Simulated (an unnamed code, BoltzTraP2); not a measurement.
# Strain and the band edges of MnBr2

What does a small strain do to the gap and valleys of MnBr2? The cell was relaxed beforehand at this level; its volume lies 14.0 % under that of the starting entry.

Main program and level: unnamed code; DFT LDA, scalar-relativistic, plane waves, PAW.

### Step 1. Starting point

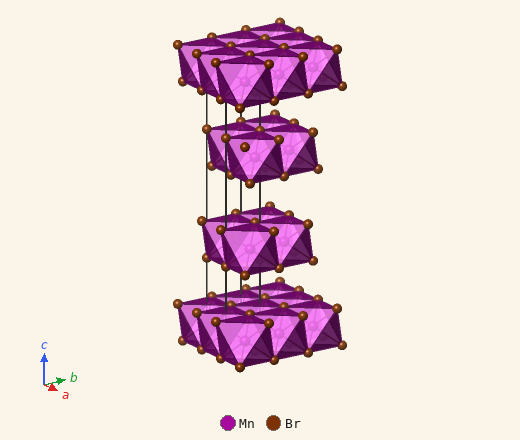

The cell as given, slightly off an axis (manganese purple, bromine brown). 2×2×1 cells are drawn. This picture shows the conventional cell, with its axes. Bonds to atoms that aren't drawn are left out. Some periodic images of atoms are drawn too.

Structure file:

```cif
data_structure
_symmetry_space_group_name_H-M 'R-3m:H'
_symmetry_Int_Tables_number 166
_cell_length_a 3.7386
_cell_length_b 3.7386
_cell_length_c 18.3032
_cell_angle_alpha 90.000
_cell_angle_beta 90.000
_cell_angle_gamma 120.000
_cell_volume 221.55
loop_
_atom_site_label
_atom_site_type_symbol
_atom_site_symmetry_multiplicity
_atom_site_Wyckoff_symbol
_atom_site_fract_x
_atom_site_fract_y
_atom_site_fract_z
_atom_site_occupancy
Mn1 Mn 3 a 0.00000 0.00000 0.00000 1
Br1 Br 6 c 0.00000 0.00000 0.74791 1
```

### Step 2. Tighter thresholds

The runs that follow take small differences, which need a base closer to rest than an ordinary relaxation gives.

input.yaml

```yaml
crystal:
  lattice:
    - [1.8693144931, 1.0792492258, 6.101054349]
    - [-1.8693144931, 1.0792492258, 6.101054349]
    - [0.0, -2.1584984516, 6.101054349]
  atoms:
    - { symbol: Mn, position: [1.0, 0.0, 0.0], spin: 4.74 }
    - { symbol: Br, position: [0.7479081737, 0.7479081737, 0.7479081737], spin: 0.15 }
    - { symbol: Br, position: [0.2520918263, 0.2520918263, 0.2520918263], spin: 0.15 }
kpoints:
  mp_grid: { grid: [9, 9, 9] }
hamiltonian:
  xc: lda
scf:
  occupations: { method: gaussian, width: 0.02 }
output:
  forces: true
  stress: true
  eigenvalues: true
  populations: true
magnetization:
  spin_polarized: true
relax:
  adjacent_minimum: "off"
  f_tol: 0.001
  max_steps: 60
  cell: { stress_tol: 0.01 }
```

Command:

```bash
$ dft run input.yaml --threads 2 --pin off --max-ram 5120MiB --backend cpu --events-out ev --progress --plain --runs-dir out
```

Numbers of over 12 decimals in the logs are rounded to 6 here.

The program printed:

```text
[...]
atoms:
    - { symbol: Mn, position: [1.0, -5.551115123125783e-17, 5.551115123125783e-17] }
    - { symbol: Br, position: [0.747908, 0.747908, 0.7479081737] }
    - { symbol: Br, position: [0.252092, 0.252092, 0.252092] }
--- Löwdin populations: 3 sites ---
  site symbol       q [e]    m [muB]
     0     Mn     14.0335     4.5432
     1     Br      7.3962     0.2089
     2     Br      7.3962     0.2089
  spilling = 0.006005 (of n_electrons = 29.000000)
[key lines of the parts left out:]
SCF converged after 9 iterations
Magnetization: 5.0000 μB (17.0000 up, 12.0000 down)
Free energy (F): -9230.563418 eV
Fermi energy:    6.291876 eV
P = ⅓ Tr σ = 0.0071 GPa (0.071 kbar)
```

Elapsed: 19 s, on 2 threads of Arm Neoverse V2, shared host; peak memory 0.49 GiB; 36 s of CPU time.

Little changed from the start: no atom moved by 0.005 Å and no cell edge by 0.1 %.

This step gave:

| Property | Result |
| --- | --- |
| free energy | -9230.5634 eV |
| magnetization | 5.000 μB |
| absolute magnetization | 5.000 μB |
| site moments | 4.308, 0.1338, 0.1338 μB |
| pressure | 0.007147 GPa |
| energy per atom | -3076.8545 eV |
| volume per atom | 24.62 Å³ |
| gap by spin | 2.650, 2.209 eV |
| VBM k | 0.4444, 0.4444, 0.4444 |
| CBM k | 0.1111, -0.4444, -0.4444 |
| gap on the ground-state mesh | 0.7405 eV |
| direct gap on the ground-state mesh | 0.8015 eV |

### Step 3. Effective masses

The curvature is taken from levels at small steps around each extremum, in 13 directions and at two step lengths.

input.yaml, the sections that differ from step 2:

```yaml
scf:
  occupations: { method: gaussian, width: 0.01 }
  n_extra_bands: 9
output:
  eigenvalues: true
  populations: true
  eigenstates:
    kpoints:
      - [0.0, -0.5, -0.5]
      - [0.002380085, -0.502380085, -0.5]
      - [0.001374143, -0.498625857, -0.502748286]
      - [0.007768104, -0.492231896, -0.492231896]
      - [0.00265464, -0.500711309, -0.501943331]
      - [0.000711309, -0.50265464, -0.498056669]
      - [0.007175853, -0.496190096, -0.494507121]
      - [-0.003809904, -0.507175853, -0.505492879]
      [... 151 more points cut here ...]
checkpoint:
  read: start.run
  write: ck
  compress: false
  write_wavefunctions: false
  write_every: 100000
# crystal, kpoints, hamiltonian, magnetization: as in step 2
# relax: removed
```

The program printed:

```text
[...]
Crystal: 3 atoms, lattice volume = 73.852 Å³
Basis set: ecut = 420 eV, 1443 PW (Γ), FFT grids on a1−a3, a2−a3, a3
Bands: 24, of which v1, the nominal top of the filled ones, is band 15 counted from 1 (14 counted from 0)
Symmetry: 12 space group operations
[...]
k-points: 85 of 729
[...]
k-point 2 ↑: bands = [... 11 lower, 3.5214, 3.6608, 4.1814, 4.2225, 5.3462, 5.6296, 10.3552, 11.1877, ... 5 higher]
  k-point 84 ↓: bands = [... 11 lower, 4.0357, 7.0983, 7.2515, 7.4541, 8.2474, 8.4931, 11.2892, 11.4037, ... 5 higher]
--- Löwdin populations: 3 sites ---
  site symbol       q [e]    m [muB]
     0     Mn     14.0335     4.5432
     1     Br      7.3962     0.2089
     2     Br      7.3962     0.2089
  spilling = 0.006005 (of n_electrons = 29.000000)
[key lines of the parts left out:]
SCF converged after 2 iterations
Magnetization: 5.0000 μB (17.0000 up, 12.0000 down)
Free energy (F): -9230.563418 eV
Fermi energy:    6.291955 eV
```

It took 13 s on 2 threads; peak memory 0.48 GiB.

Numbers from this step:

- gap: 0.7224 eV
- least direct gap at the extrema: 0.7516 eV

Principal masses from central differences at 0.008 and 0.03 1/Å; none where several bands meet, where no mass tensor could be fitted or where the gap at the point is too small for a parabola. Band extrema:

```csv
band,point,k1,k2,k3,valleys in the zone,degeneracy,E - E_VBM (eV),direct gap there (eV),m1 (m_e),m2 (m_e),m3 (m_e),DOS mass of one valley (m_e),conductivity mass (m_e),non-parabolicity (1/eV)
conduction,F,0,-0.5,-0.5,3,1,0.7224,0.7516,0.566,1.3,4.4,1.48,1.09,-
valence,T,-0.5,-0.5,-0.5,1,2,0,1.206,-,-,-,-,-,-
valence,F,0,-0.5,-0.5,3,1,-0.0292,0.7516,0.473,1.56,4.03,1.44,0.999,-
```

The refined gap is 0.722 eV, 18 meV under the value on the ground-state mesh, which misses an extremum.

### Step 4. Strained cell: uniform, +0.5 %

Uniform scaling of the cell gives the volume potentials and the stiffness against it.

The cell differs from the one that the last finished run ended in (a 6.472 → 6.504 Å, b 6.472 → 6.504 Å, c 6.472 → 6.504 Å).

input.yaml

```yaml
crystal:
  lattice:
    - [1.8786610656, 1.0846454719, 6.1315596207]
    - [-1.8786610656, 1.0846454719, 6.1315596207]
    - [0.0, -2.1692909438, 6.1315596207]
  atoms:
    - { symbol: Mn, position: [1.0, 0.0, 0.0], spin: 4.74 }
    - { symbol: Br, position: [0.7479081737, 0.7479081737, 0.7479081737], spin: 0.15 }
    - { symbol: Br, position: [0.2520918263, 0.2520918263, 0.2520918263], spin: 0.15 }
kpoints:
  mp_grid: { grid: [9, 9, 9] }
hamiltonian:
  xc: lda
scf:
  occupations: { method: gaussian, width: 0.01 }
  n_extra_bands: 7
output:
  forces: true
  stress: true
  eigenvalues: true
  populations: true
  eigenstates:
    kpoints: [[0.0, 0.5, 0.5], [0.5, 0.0, 0.5], [0.5, 0.5, 0.0], [0.5, 0.5, 0.5]]
  write_potential: true
  volumetric_format: npy
magnetization:
  spin_polarized: true
relax:
  adjacent_minimum: "off"
  f_tol: 0.002
  max_steps: 30
```

The program printed:

```text
[...]
atoms:
    - { symbol: Mn, position: [1.0, 0.0, 5.551115123125783e-17] }
    - { symbol: Br, position: [0.747136, 0.747136, 0.747136] }
    - { symbol: Br, position: [0.252864, 0.252864, 0.252864] }
--- Löwdin populations: 3 sites ---
  site symbol       q [e]    m [muB]
     0     Mn     14.0294     4.5488
     1     Br      7.3989     0.2062
     2     Br      7.3989     0.2062
  spilling = 0.005958 (of n_electrons = 29.000000)
[key lines of the parts left out:]
SCF converged after 4 iterations
Magnetization: 5.0000 μB (17.0000 up, 12.0000 down)
Free energy (F): -9230.562137 eV
Fermi energy:    6.115583 eV
P = ⅓ Tr σ = -0.3628 GPa (-3.628 kbar)
```

Wall time 33 s (2 threads); peak memory 0.49 GiB.

Relaxation path:

```csv
step,energy less that of the first step (eV),largest force component (eV/Å)
1,0.0000,0.0952
2,-0.0004,0.0816
3,-0.0013,0.0014
4,-0.0013,0.0014
```

The run keeps the 12 symmetry operations that it works with, so distortions that break them were not tested.

The atoms that moved most (Å):

```csv
atom,dx,dy,dz,length
Br3,0.000,0.000,0.014,0.014
Br2,0.000,0.000,-0.014,0.014
```

The relaxed structure:

```
Mn Br
1.0
     1.87866    1.08465    6.13156
    -1.87866    1.08465    6.13156
     0.00000   -2.16929    6.13156
Mn Br
1 2
Direct
  0.00000 0.00000 0.00000
  0.74714 0.74714 0.74714
  0.25286 0.25286 0.25286
```

From the run's Fermi level; bands 1 to 29 are filled; both spin channels merged, filled and empty levels each in order. Levels at the listed points:

```csv
k1,k2,k3,band 27 (eV),band 28 (eV),band 29 (eV),band 30 (eV),band 31 (eV),band 32 (eV)
0,0.5,0.5,-2.394,-0.4706,-0.4359,0.3803,1.362,1.422
0.5,0,0.5,-2.394,-0.4706,-0.4359,0.3803,1.362,1.422
0.5,0.5,0,-2.394,-0.4706,-0.4359,0.3803,1.362,1.422
0.5,0.5,0.5,-2.109,-0.3922,-0.3922,0.8363,0.8363,0.99
```

The pressure is -0.36 GPa.

From the first step to the last the energy fell by 0.001 eV, and the largest move was 0.014 Å (Br3 and 1 other atom alike).

### Step 5. Strained cell: uniform, -0.5 %

The same strain reversed: the difference of the two runs gives the linear term.

The cell differs from the one that the last finished run ended in (a 6.504 → 6.439 Å, b 6.504 → 6.439 Å, c 6.504 → 6.439 Å).

Changes to input.yaml since step 4:

```diff
@@ -2,5 +2,5 @@
   lattice:
-    - [1.8786610656, 1.0846454719, 6.1315596207]
-    - [-1.8786610656, 1.0846454719, 6.1315596207]
-    - [0.0, -2.1692909438, 6.1315596207]
+    - [1.8599679206, 1.0738529797, 6.0705490773]
+    - [-1.8599679206, 1.0738529797, 6.0705490773]
+    - [0.0, -2.1477059593, 6.0705490773]
   atoms:
```

The program printed:

```text
[...]
Crystal: 3 atoms, lattice volume = 72.749 Å³
Basis set: ecut = 420 eV, 1443 PW (Γ), FFT grids on a1−a2, a2, −a2+a3
Bands: 22, of which v1, the nominal top of the filled ones, is band 15 counted from 1 (14 counted from 0)
Symmetry: 12 space group operations
[...]
k-points: 85 of 729
[...]
atoms:
    - { symbol: Mn, position: [1.0, 0.0, -5.551115123125783e-17] }
    - { symbol: Br, position: [0.748653, 0.748653, 0.748653] }
    - { symbol: Br, position: [0.251347, 0.251347, 0.251347] }
--- Löwdin populations: 3 sites ---
  site symbol       q [e]    m [muB]
     0     Mn     14.0378     4.5373
     1     Br      7.3933     0.2117
     2     Br      7.3933     0.2117
  spilling = 0.006055 (of n_electrons = 29.000000)
[key lines of the parts left out:]
SCF converged after 4 iterations
Magnetization: 5.0000 μB (17.0000 up, 12.0000 down)
Free energy (F): -9230.561980 eV
Fermi energy:    6.472165 eV
P = ⅓ Tr σ = 0.4238 GPa (4.238 kbar)
```

The job ended after 31 s (2 threads; peak memory 0.48 GiB; 60 s of CPU time).

Relaxation path:

```csv
step,energy less that of the first step (eV),largest force component (eV/Å)
1,0.0000,0.1004
2,-0.0006,0.0736
3,-0.0014,0.0013
4,-0.0014,0.0013
```

Forces are held to the 12 operations that the run works with; a distortion that breaks them can't arise in this run.

The atoms that moved most (Å):

```csv
atom,dx,dy,dz,length
Br2,0.000,0.000,0.014,0.014
Br3,0.000,0.000,-0.014,0.014
```

Final coordinates:

```
Mn Br
1.0
     1.85997    1.07385    6.07055
    -1.85997    1.07385    6.07055
     0.00000   -2.14771    6.07055
Mn Br
1 2
Cartesian
  1.8600 1.0739 6.0705
  0.0000 0.0000 13.6342
  0.0000 0.0000 4.5774
```

From the run's Fermi level; bands 1 to 29 are filled; both spin channels merged, filled and empty levels each in order. Levels at the listed points:

```csv
k1,k2,k3,band 27 (eV),band 28 (eV),band 29 (eV),band 30 (eV),band 31 (eV),band 32 (eV)
0,0.5,0.5,-2.35,-0.4187,-0.3562,0.3285,1.392,1.469
0.5,0,0.5,-2.35,-0.4187,-0.3562,0.3285,1.392,1.469
0.5,0.5,0,-2.35,-0.4187,-0.3562,0.3285,1.392,1.469
0.5,0.5,0.5,-2.082,-0.3414,-0.3414,0.8402,0.8402,0.9773
```

The pressure is 0.42 GPa.

### Step 6. Strained cell: along x, +0.5 %

A stretch along x gives the potentials and stresses for that axis.

Changes to input.yaml since step 5:

```diff
@@ -2,5 +2,5 @@
   lattice:
-    - [1.8599679206, 1.0738529797, 6.0705490773]
-    - [-1.8599679206, 1.0738529797, 6.0705490773]
-    - [0.0, -2.1477059593, 6.0705490773]
+    - [1.8786610656, 1.0792492258, 6.101054349]
+    - [-1.8786610656, 1.0792492258, 6.101054349]
+    - [0.0, -2.1584984516, 6.101054349]
   atoms:
```

The program printed:

```text
[...]
Crystal: 3 atoms, lattice volume = 74.221 Å³
Basis set: ecut = 420 eV, 1451 PW (Γ), FFT grids on a1−a2, a2, −a2+a3
Bands: 22, of which v1, the nominal top of the filled ones, is band 15 counted from 1 (14 counted from 0)
Symmetry: 4 space group operations
[...]
k-points: 205 of 729
[...]
atoms:
    - { symbol: Mn, position: [1.0, 5.551115123125783e-17, 0.0] }
    - { symbol: Br, position: [0.747556, 0.747556, 0.747976] }
    - { symbol: Br, position: [0.252444, 0.252444, 0.252024] }
--- Löwdin populations: 3 sites ---
  site symbol       q [e]    m [muB]
     0     Mn     14.0317     4.5458
     1     Br      7.3974     0.2077
     2     Br      7.3974     0.2077
  spilling = 0.005984 (of n_electrons = 29.000000)
[key lines of the parts left out:]
SCF converged after 6 iterations
Magnetization: 5.0000 μB (17.0000 up, 12.0000 down)
Free energy (F): -9230.563070 eV
Fermi energy:    6.235181 eV
P = ⅓ Tr σ = -0.1478 GPa (-1.478 kbar)
```

The job ended after 71 s (2 threads; peak memory 0.72 GiB).

Hardly anything moved in the relaxation; the energy changed by under 0.2 meV an atom.

From the run's Fermi level; bands 1 to 29 are filled; both spin channels merged, filled and empty levels each in order. Levels at the listed points:

```csv
k1,k2,k3,band 27 (eV),band 28 (eV),band 29 (eV),band 30 (eV),band 31 (eV),band 32 (eV)
0,0.5,0.5,-2.387,-0.4547,-0.4154,0.3624,1.365,1.431
0.5,0,0.5,-2.387,-0.4547,-0.4154,0.3624,1.365,1.431
0.5,0.5,0,-2.382,-0.4647,-0.4077,0.3659,1.369,1.434
0.5,0.5,0.5,-2.097,-0.3861,-0.3745,0.8283,0.8416,0.9832
```

### Step 7. Strained cell: along x, -0.5 %

The same strain reversed: the difference of the two runs gives the linear term.

Changes to input.yaml since step 6:

```diff
@@ -2,4 +2,4 @@
   lattice:
-    - [1.8786610656, 1.0792492258, 6.101054349]
-    - [-1.8786610656, 1.0792492258, 6.101054349]
+    - [1.8599679206, 1.0792492258, 6.101054349]
+    - [-1.8599679206, 1.0792492258, 6.101054349]
     - [0.0, -2.1584984516, 6.101054349]
```

The program printed:

```text
[...]
Crystal: 3 atoms, lattice volume = 73.482 Å³
Basis set: ecut = 420 eV, 1443 PW (Γ), FFT grids on a1−a2, a2, −a2+a3
Bands: 22, of which v1, the nominal top of the filled ones, is band 15 counted from 1 (14 counted from 0)
Symmetry: 4 space group operations
[...]
k-points: 205 of 729
[...]
atoms:
    - { symbol: Mn, position: [1.0, 0.0, 5.551115123125783e-17] }
    - { symbol: Br, position: [0.748271, 0.748271, 0.747830] }
    - { symbol: Br, position: [0.251729, 0.251729, 0.252170] }
--- Löwdin populations: 3 sites ---
  site symbol       q [e]    m [muB]
     0     Mn     14.0354     4.5407
     1     Br      7.3949     0.2101
     2     Br      7.3949     0.2101
  spilling = 0.006027 (of n_electrons = 29.000000)
[key lines of the parts left out:]
SCF converged after 6 iterations
Magnetization: 5.0000 μB (17.0000 up, 12.0000 down)
Free energy (F): -9230.563031 eV
Fermi energy:    6.353111 eV
P = ⅓ Tr σ = 0.1655 GPa (1.655 kbar)
```

Wall time 65 s (2 threads); peak memory 0.71 GiB.

Hardly anything moved in the relaxation; the energy changed by under 0.2 meV an atom.

From the run's Fermi level; bands 1 to 29 are filled; both spin channels merged, filled and empty levels each in order. Levels at the listed points:

```csv
k1,k2,k3,band 27 (eV),band 28 (eV),band 29 (eV),band 30 (eV),band 31 (eV),band 32 (eV)
0,0.5,0.5,-2.361,-0.4427,-0.3789,0.3435,1.383,1.459
0.5,0,0.5,-2.361,-0.4427,-0.3789,0.3435,1.383,1.459
0.5,0.5,0,-2.365,-0.4298,-0.3895,0.3399,1.381,1.453
0.5,0.5,0.5,-2.075,-0.3643,-0.3524,0.8313,0.8451,0.9805
```

(Continued in part 2 of 2.)

[Launcher and loader lines and one remark on files are left out of these logs.]

[Logs are printed without paths, hosts, clocks, repeated set-up lines and the standing remarks that a program may print on its own settings, such as how far it seeks lower states.]

[Hosts, paths, dates, database ids (printed as entryN), source tags and the programs' standing remarks are cut or masked in the printed files.]
